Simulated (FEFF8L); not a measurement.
# Fine structure above the Cl K edge of TlCl

TlCl (space group Pm3̄m, No. 221); a = 3.834 Å. The EXAFS of the Cl atoms was computed with FEFF from the structure: scattering paths within 6.5 Å, amplitude factor 1. Left: the oscillations, weighted by k². Right: the size of their Fourier transform over k from 3 to 11.5 1/Å. Ticks at the foot mark the neighbours' distances.

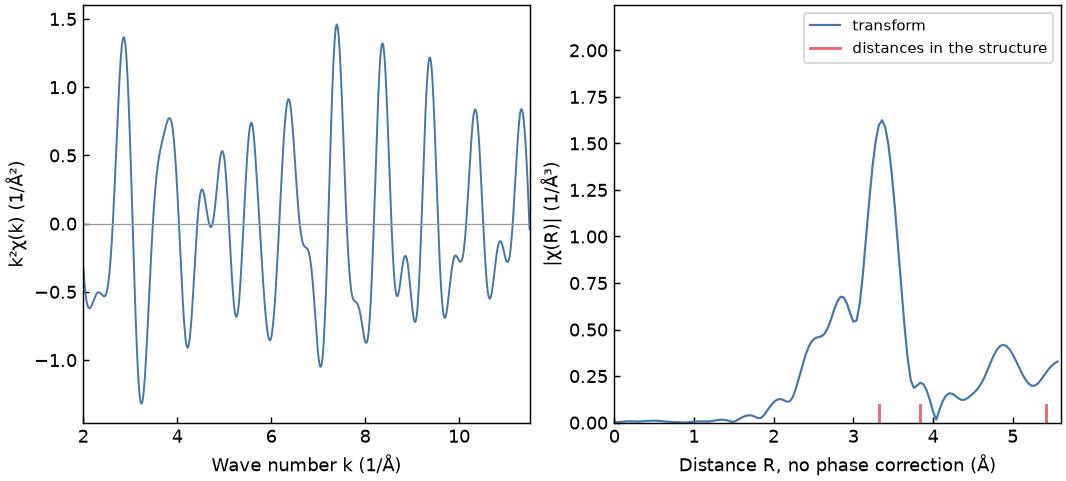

The nearest neighbours are eight Tl at 3.32 Å, six Cl at 3.83 Å and 12 Cl at 5.42 Å. The transform's peaks needn't stand at these distances: no phase correction is made, shells interfere, scattering over several neighbours adds peaks of its own, and a heavy neighbour alone can give two peaks. The highest peak lies at 3.36 Å. Thermal motion is put in for 10 K by a Debye model, whose Debye temperature of 190 K is assumed. As all pairs share one Debye temperature, stiff bonds come out too soft and soft ones too stiff.

Wall times in the study that this comes from, which may hold more runs than are used here (FEFF8L, TlCl, core hole full), all on 1 thread of AMD EPYC 7R43 (Zen 3), shared host:

| run | wall time |
| --- | --- |
| EXAFS paths | 1.2 s |
| EXAFS from stored paths | 0.09 s |

Each time is that of one step. Some steps read the files of earlier runs, which need not all be listed here.
